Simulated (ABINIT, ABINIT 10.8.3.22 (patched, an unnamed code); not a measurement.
# Quasiparticle gap of NbAgO3 (Pm-3m) in ABINIT

Aim: the G0W0 gap of NbAgO3 (Pm-3m) on LDA, step by step.

Method: LDA and many-body steps on it, plane waves, in ABINIT 10.8.3.22 (patched build).

## 1. Set-up

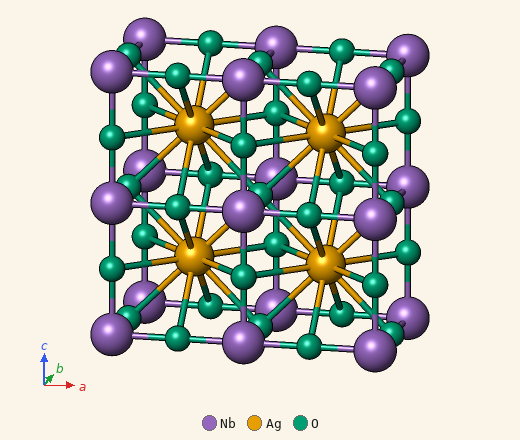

Start, viewed slightly off an axis; niobium purple, silver orange, oxygen teal. 2×1×2 cells are drawn. Some periodic images of atoms are drawn too.

The cell and positions are those that the Materials Project relaxed with its own functionals (PBE, PBE+U or r2SCAN), kept fixed.

## 2. Ground state

This step: ABINIT 10.8.3.22 (patched build); DFT, LDA, plane waves, norm-conserving pseudopotentials.

The ground-state density comes first.

File run.abi:

```
acell 3*1.0 Angstrom
rprim 
  4.023986000000 0.000000000000 0.000000000000
  0.000000000000 4.023986000000 0.000000000000
  0.000000000000 0.000000000000 4.023986000000
ntypat 3
znucl 41 47 8
natom 5
typat 1 2 3 3 3
xred 
  0.000000000000 0.000000000000 0.000000000000
  0.500000000000 0.500000000000 0.500000000000
  0.500000000000 0.000000000000 0.000000000000
  0.000000000000 0.500000000000 0.000000000000
  0.000000000000 0.000000000000 0.500000000000
pp_dirpath "pseudos"
pseudos "Nb.upf, Ag.upf, O.upf"
ecut 39
ngkpt 6 6 6
nshiftk 1
shiftk 0 0 0
kptopt 1
chksymbreak 0
nband 31
occopt 1
tolvrs 1e-10
nstep 60
prtwf 0
optforces 0
optstress 0
indata_prefix "in"
outdata_prefix "out"
tmpdata_prefix "tmp"
```

Run with:

```sh
> abinit run.abi > log
```

Numbers of over 12 decimals in the logs are rounded to 6 here.

Output:

```text
.Version 10.8.3.22 of ABINIT. v10.8.2 released Aug 2026.

 Symmetries : space group Pm -3 m (#221); Bravais cP (primitive cubic)
================================================================================
 Values of the parameters that define the memory need of the present run
     intxc =       0    ionmov =       0      iscf =       7    lmnmax =       6
     lnmax =       6     mgfft =      45  mpssoang =       3    mqgrid =    3001
     natom =       5  nloc_mem =       1    nspden =       1   nspinor =       1
    nsppol =       1      nsym =      48    n1xccc =    2501    ntypat =       3
    occopt =       1   xclevel =       1
-    mband =          31        mffmem =           1         mkmem =          20
       mpw =        5141          nfft =       91125          nkpt =          20
================================================================================
  Rough estimation (10% accuracy) of disk space for files :
================================================================================

--------------------------------------------------------------------------------
------------- Echo of variables that govern the present computation ------------
--------------------------------------------------------------------------------
 -outvars: echo values of preprocessed input variables --------
            acell      1.8897261259E+00  1.8897261259E+00  1.8897261259E+00 Bohr

      chksymbreak           0
             ecut      3.90000000E+01 Hartree
-          fftalg         112

              ixc       -1012
              kpt      0.00000000E+00  0.00000000E+00  0.00000000E+00
                       1.66666667E-01  0.00000000E+00  0.00000000E+00
                       3.33333333E-01  0.00000000E+00  0.00000000E+00
                       5.00000000E-01  0.00000000E+00  0.00000000E+00
                       1.66666667E-01  1.66666667E-01  0.00000000E+00
                       3.33333333E-01  1.66666667E-01  0.00000000E+00
                       5.00000000E-01  1.66666667E-01  0.00000000E+00
                       3.33333333E-01  3.33333333E-01  0.00000000E+00
                       5.00000000E-01  3.33333333E-01  0.00000000E+00
   [... 9 further rows ...]
                       5.00000000E-01  5.00000000E-01  3.33333333E-01
                       5.00000000E-01  5.00000000E-01  5.00000000E-01
         kptrlatt        6    0    0      0    6    0      0    0    6
          kptrlen      4.56253888E+01
P           mkmem          20
            natom           5
            nband          31
            ngfft          45      45      45
             nkpt          20
            nstep          60
             nsym          48
           ntypat           3
              occ      2.000000  2.000000  2.000000  2.000000  2.000000  2.000000
                       2.000000  2.000000  2.000000  2.000000  2.000000  2.000000
                       2.000000  2.000000  2.000000  2.000000  2.000000  2.000000
                       2.000000  2.000000  2.000000  2.000000  2.000000  2.000000
                       2.000000  0.000000  0.000000  0.000000  0.000000  0.000000
                       0.000000
        optforces           0
        optstress           0
            prtwf           0
            rprim      4.0239860000E+00  0.0000000000E+00  0.0000000000E+00
[...]
spgroup         221

           tolvrs      1.00000000E-10

             xred      0.0000000000E+00  0.0000000000E+00  0.0000000000E+00
[...]
znucl       41.00000   47.00000    8.00000

================================================================================

 chkinp: Checking input parameters for consistency.

================================================================================
== DATASET  1 ==================================================================
-   mpi_nproc: 1, omp_nthreads: -1 (-1 if OMP is not activated)

--- !DatasetInfo
iteration_state: {dtset: 1, }
dimensions: {natom: 5, nkpt: 20, mband: 31, nsppol: 1, nspinor: 1, nspden: 1, mpw: 5141, }
cutoff_energies: {ecut:  39.0, pawecutdg:  -1.0, }
electrons: {nelect:   5.00000000E+01, charge:   0.00000000E+00, occopt:   1.00000000E+00, tsmear:   1.00000000E-02, }

 Real(R)+Recip(G) space primitive vectors, cartesian coordinates (Bohr,Bohr^-1):
 R(1)=  7.6042315  0.0000000  0.0000000  G(1)=  0.1315057  0.0000000  0.0000000
 R(2)=  0.0000000  7.6042315  0.0000000  G(2)=  0.0000000  0.1315057  0.0000000
 R(3)=  0.0000000  0.0000000  7.6042315  G(3)=  0.0000000  0.0000000  0.1315057
 Unit cell volume ucvol=  4.3970964E+02 bohr^3
 Angles (23,13,12)=  9.00000000E+01  9.00000000E+01  9.00000000E+01 degrees

 getcut: wavevector=  0.0000  0.0000  0.0000  ngfft=  45  45  45
         ecut(hartree)=     39.000   => boxcut(ratio)=   2.05826

--- Pseudopotential description ------------------------------------------------
- Nb Generated using ONCVPSP code by D. R. Hamann
- 41.00000  13.00000  180309                  znucl, zion, pspdat
12 -1012 2 -1 1640                            pspcod,pspxc,lmax,lloc,mmax
     nproj     2     2     2
  pspatm : epsatm=   15.61732872
         --- l  ekb(1:nproj) -->
[...]
pspatm: atomic psp has been read  and splines computed

- Ag Generated using ONCVPSP code by D. R. Hamann
- 47.00000  19.00000  180309                  znucl, zion, pspdat
12 -1012 2 -1 1484                            pspcod,pspxc,lmax,lloc,mmax
     nproj     2     2     2
  pspatm : epsatm=   27.75151743
         --- l  ekb(1:nproj) -->
[...]
pspatm: atomic psp has been read  and splines computed

- O Generated using ONCVPSP code by D. R. Hamann
-  8.00000   6.00000  201201                  znucl, zion, pspdat
12 -1012 2 -1 926                             pspcod,pspxc,lmax,lloc,mmax
     nproj     2     2     1
  pspatm : epsatm=    6.27558587
         --- l  ekb(1:nproj) -->
[...]
2   -1.033686
 pspatm: atomic psp has been read  and splines computed

   3.10978019E+03                                ecore*ucvol(ha*bohr**3)
--------------------------------------------------------------------------------

_setup2: Arith. and geom. avg. npw (full set) are    5112.764    5112.742

================================================================================

--- !BeginCycle
iteration_state: {dtset: 1, }
solver: {iscf: 7, nstep: 60, nline: 4, wfoptalg: 0, }
tolerances: {tolvrs: 1.00E-10, }

     iter   Etot(hartree)      deltaE(h)  residm     vres2
 ETOT  1  -265.97125285407    -2.660E+02 1.945E-01 2.693E+03
 ETOT  2  -262.75320684493     3.218E+00 7.180E-02 1.302E+04
 ETOT  3  -266.82880093602    -4.076E+00 2.713E-02 5.492E+02
 ETOT  4  -266.89221318789    -6.341E-02 4.125E-02 2.596E+02
 ETOT  5  -266.90266980823    -1.046E-02 2.274E-03 1.881E+02
 ETOT  6  -266.93848040897    -3.581E-02 3.170E-03 8.169E+00
 ETOT  7  -266.94079829122    -2.318E-03 6.980E-04 1.218E-01
 ETOT  8  -266.94076231891     3.597E-05 3.363E-04 2.705E-01
 ETOT  9  -266.94080905058    -4.673E-05 2.226E-04 4.209E-03
 ETOT 10  -266.94080966346    -6.129E-07 1.847E-04 6.937E-05
 ETOT 11  -266.94080968771    -2.425E-08 1.158E-04 1.345E-07
 ETOT 12  -266.94080968771     1.023E-12 9.114E-05 2.716E-07
 ETOT 13  -266.94080968777    -5.423E-11 5.667E-05 8.144E-10
 ETOT 14  -266.94080968777    -7.049E-12 4.442E-05 9.082E-13

 At SCF step   14       vres2   =  9.08E-13 < tolvrs=  1.00E-10 =>converged.

--- !ResultsGS
iteration_state: {dtset: 1, }
comment   : Summary of ground state results
lattice_vectors:
- [  7.6042315,   0.0000000,   0.0000000, ]
- [  0.0000000,   7.6042315,   0.0000000, ]
- [  0.0000000,   0.0000000,   7.6042315, ]
lattice_lengths: [   7.60423,    7.60423,    7.60423, ]
lattice_angles: [ 90.000,  90.000,  90.000, ] # degrees, (23, 13, 12)
lattice_volume:   4.3970964E+02
convergence: {deltae: -7.049E-12, res2:  9.082E-13, residm:  4.442E-05, diffor:  0.000E+00, }
etotal    :  -2.66940810E+02
entropy   :   0.00000000E+00
fermie    :   2.14156995E-01
cartesian_stress_tensor: null
pressure_GPa: null
xred      :
- [  0.0000E+00,   0.0000E+00,   0.0000E+00, Nb]
- [  5.0000E-01,   5.0000E-01,   5.0000E-01, Ag]
- [  5.0000E-01,   0.0000E+00,   0.0000E+00,  O]
- [  0.0000E+00,   5.0000E-01,   0.0000E+00,  O]
- [  0.0000E+00,   0.0000E+00,   5.0000E-01,  O]
cartesian_forces: null
force_length_stats: {min: null, max: null, mean: null, }

 Integrated electronic density in atomic spheres:
 ------------------------------------------------
 Atom  Sphere_radius  Integrated_density
[...]
================================================================================

 ----iterations are completed or convergence reached----

 Mean square residual over all n,k,spin=   12.099E-08; max=  44.418E-06
 reduced coordinates (array xred) for    5 atoms
       0.000000000000      0.000000000000      0.000000000000
       0.500000000000      0.500000000000      0.500000000000
       0.500000000000      0.000000000000      0.000000000000
       0.000000000000      0.500000000000      0.000000000000
       0.000000000000      0.000000000000      0.500000000000
 rms dE/dt=  0.0000E+00; max dE/dt=  0.0000E+00; dE/dt below (all hartree)
    1       0.000000000000      0.000000000000      0.000000000000
    2       0.000000000000      0.000000000000      0.000000000000
    3       0.000000000000      0.000000000000      0.000000000000
    4       0.000000000000      0.000000000000      0.000000000000
    5       0.000000000000      0.000000000000      0.000000000000

 cartesian coordinates (angstrom) at end:
    1      0.000000     0.000000     0.000000
    2      2.011993     2.011993     2.011993
    3      2.011993     0.000000     0.000000
    4      0.000000     2.011993     0.000000
    5      0.000000     0.000000     2.011993
 length scales=  1.889726125908  1.889726125908  1.889726125908 bohr
              =  1.000000000000  1.000000000000  1.000000000000 angstroms
 prteigrs : about to open file out_EIG
 Fermi (or HOMO) energy (hartree) =   0.21416   Average Vxc (hartree)=  -0.44038
 Eigenvalues (hartree) for nkpt=  20  k points:
 kpt#   1, nband= 31, wtk=  0.00463, kpt=  0.0000  0.0000  0.0000 (reduced coord)
  -3.05157   -1.81064   -1.71387   -1.71387   -1.71387   -0.93303   -0.93303   -0.93303
  -0.41798   -0.39664   -0.39664    0.10770    0.10770    0.10770    0.15233    0.15233
   0.15515    0.15515    0.15515    0.16501    0.16501    0.16501    0.17375    0.17375
   0.17375    0.26780    0.26780    0.26780    0.26939    0.39725    0.39725
 prteigrs : prtvol=0 or 1, do not print more k-points.

--- !EnergyTerms
iteration_state     : {dtset: 1, }
comment             : Components of total free energy in Hartree
kinetic             :  1.03861638310257E+02
hartree             :  6.19266877515894E+01
xc                  : -4.82323477290264E+01
Ewald energy        : -1.82498249002306E+02
psp_core            :  7.07234938100159E+00
local_psp           : -2.06635366149740E+02
non_local_psp       : -2.43552224954869E+00
total_energy        : -2.66940809687773E+02
total_energy_eV     : -7.26382947722889E+03
band_energy         : -2.43342393724161E+01

== END DATASET(S) ==============================================================
================================================================================

 -outvars: echo values of variables after computation  --------
           etotal     -2.6694080969E+02
            nband          31
             nkpt          20
          spgroup         221
 [... the other variables as echoed above ...]

 Calculation completed.
```

The job ended after 2.5 min (1 MPI rank of Arm Neoverse V1, shared host; peak memory 0.12 GiB).

This step gave:

* total energy: -7263.8295 eV
* gap: 1.309 eV
* k of the valence top: 0.5, 0.5, 0
* k of the conduction bottom: 0.5, 0, 0
* least direct gap: 1.513 eV

The gap is indirect, with the least direct gap 0.20 eV higher.

(Part 1 of 3 ends here.)

[Paths, hosts, dates, memory and timing lines, banners, echoed tables and standing remarks are left out of the program output.]

[Logs are printed without paths, hosts, clocks, repeated set-up lines and the standing remarks that a program may print on its own settings, such as how far it seeks lower states.]

[Runs of the session that timed out or met a known fault of the program may be left out.]

[Hosts, paths, dates, database ids (printed as entryN), source tags and the programs' standing remarks are cut or masked in the printed files.]

[G0W0 gaps are taken among the corrected bands and points alone; a level outside them can change the order at an edge.]

[Where the unnamed code stands beside ABINIT at settings called matched, ABINIT's density can come from a denser mesh and the files from another edition; pairs whose starting gaps differed by over 0.03 eV were left out, so agreement reads better than it is.]
